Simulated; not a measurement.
# Spectral function of monolayer 1T-CoS₂

A single sheet of 1T-CoS₂, cut from the crystal (space group R3̄m), with relaxed atoms (a = 3.093 Å in the plane). On the left, the states along lines of the zone; on the right, cuts at fixed wave vector, each scaled to its own maximum. Computed with LDA (a plane-wave cutoff of 420 eV and 18 × 18 × 1 k-points). Zero is the Fermi level.

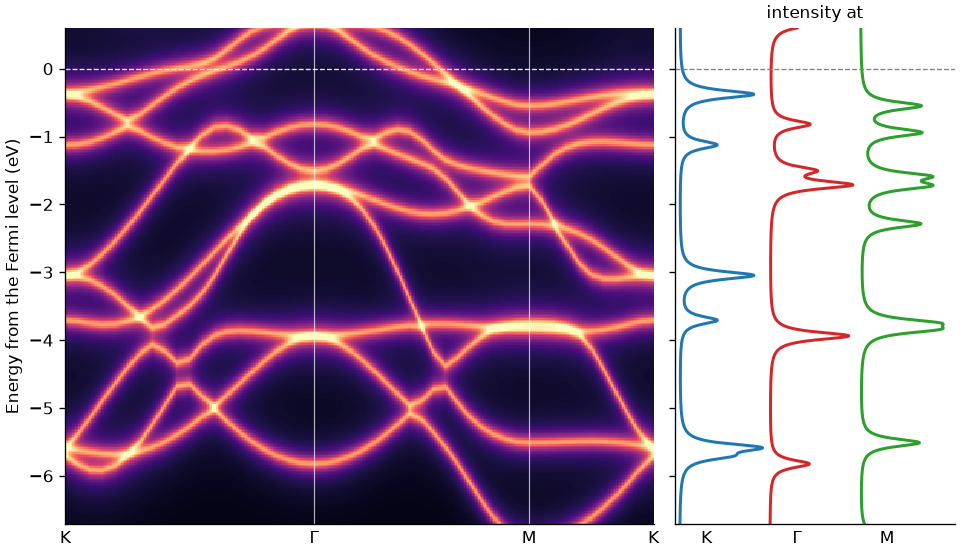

## Questions

1. At which energies does the curve at Γ peak, counting down from zero?
2. Is this a metal or does it have a gap?

## Answers

1. At −0.82, −1.51 and −1.71 eV (and deeper ones).
2. Bands cross the Fermi level on this path, so the sheet is a metal in this calculation.

For this picture levels are drawn 140 meV wide (full width at half height), and joined by number between the computed points, so a crossing can look like a narrow gap; bright means much weight. Intensities here are pure spectral weight; light polarisation and matrix elements would change them. Photoemission itself sees only the part below zero. Whether CoS₂ takes this crystal structure at room conditions isn't tested here. Spin–orbit coupling is left out.

Measured cost: 4.6 s on 8 threads of AMD EPYC 7B13 (Zen 3), shared host (SCF, states at listed k-points, fields at the nuclei and DOS, LDA, spin-polarised, CoS2, 3 atoms, k-mesh 18×18×1, cutoff 420 eV).
